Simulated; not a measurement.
## Te2Mo (P6_3/mmc): heat capacity C_V against temperature, fitted and tested on a withheld row

System: Te2Mo (P6_3/mmc), 4 Te and 2 Mo in the cell. Cell as run: a = 3.557, b = 3.557, c = 15.336 Å, angles 90.0, 90.0, 120.0°, 6 atoms. From the study “Lattice dynamics of Te2Mo (P6_3/mmc)”.

Method: DFT PBE, scalar-relativistic, plane waves, PAW; PAW set soft_1. Settings shared by all rows: cutoff 420 eV, 9×9×2 k-mesh, 3×3×1 q-mesh, fixed occupations, PAW set soft 1. The program's warnings: phonon interpolation lacks quadrupole term. Without the field, the optical modes at Γ span 11 to 283 cm⁻¹. An optical mode within 15 cm⁻¹ of zero is at the mercy of small errors in the force constants, and even its sign is uncertain. Spin-orbit coupling is left out, which can matter for the heavy elements here. These are harmonic frequencies at zero temperature: anharmonic shifts, linewidths and thermal expansion are left out.

Harmonic thermodynamic functions per atom, from the density of states. Interpolated from a 3×3×1 q mesh.

Results; the value marked ? is withheld:

| temperature (K) | heat capacity C_V (J/mol-atom/K) |
| --- | --- |
| 0 | 0.00 |
| 50 | 8.51 |
| 100 | 16.80 |
| 200 | 22.25 |
| 300 | 23.67 |
| 400 | 24.21 |
| 500 | ? |
| 600 | 24.61 |
| 700 | 24.70 |
| 800 | 24.75 |
| 900 | 24.79 |
| 1000 | 24.82 |

Choose a law, fit it, and give the withheld heat capacity C_V (temperature = 500 K).

**Law.** At high temperature the harmonic heat capacity approaches 3R as C_V = 3R (1 − Θ²/20T² + b/T⁴), a parabola in 1/T², with Θ the second-moment Debye temperature. Only rows above 0.85 × 3R are used. In symbols, C_V = c0 + c1 w + c2 w², w = 10⁴/T², with heat capacity C_V in J/mol-atom/K.

**Fit.** Least squares on 8 rows gives c0 = 24.9381, c1 = -11.9402 and c2 = 4.7513.

| temperature (K) | w | computed | fit | computed − fit |
| --- | --- | --- | --- | --- |
| 200 | 0.25 | 22.25 | 22.250 | 0.000 |
| 300 | 0.11111 | 23.67 | 23.670 | 0.000 |
| 400 | 0.0625 | 24.21 | 24.210 | 0.000 |
| 600 | 0.027778 | 24.61 | 24.610 | 0.000 |
| 700 | 0.020408 | 24.70 | 24.696 | 0.004 |
| 800 | 0.015625 | 24.75 | 24.753 | -0.003 |
| 900 | 0.012346 | 24.79 | 24.791 | -0.001 |
| 1000 | 0.01 | 24.82 | 24.819 | 0.001 |

The intercept, 24.94, stands against 3R = 24.94 J/(mol K). From the linear term, Θ = √(−20 × 10⁴ c1 / c0) = 309 K.

**Prediction.** At temperature = 500 K, w = 0.04, so the law predicts 24.468 J/mol-atom/K. The computed value is 24.47 J/mol-atom/K, within one unit of its last digit of the prediction. The row lies between fitted rows, so this is an interpolation. The miss is of the size of the rounding of the printed values.

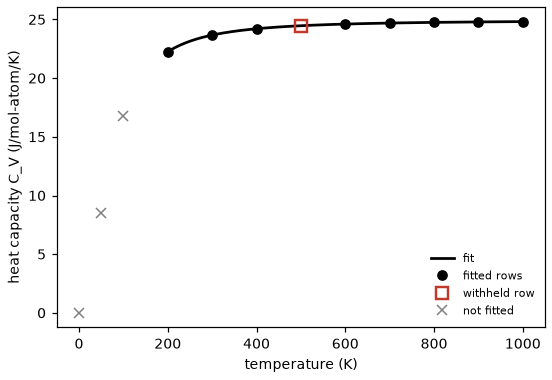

The rows, the fitted law and the withheld row.

Cost of the run (DFPT phonons, PBE, Te2Mo, 6 atoms, k-mesh 9×9×2, cutoff 420 eV, q-mesh 3×3×1): 8.2 min of wall time on 4 threads of Intel Xeon at 2.50GHz (Skylake/Cascade Lake), shared host.

[Hosts, paths, dates, database ids (printed as entryN), source tags and the programs' standing remarks are cut or masked in the printed files.]
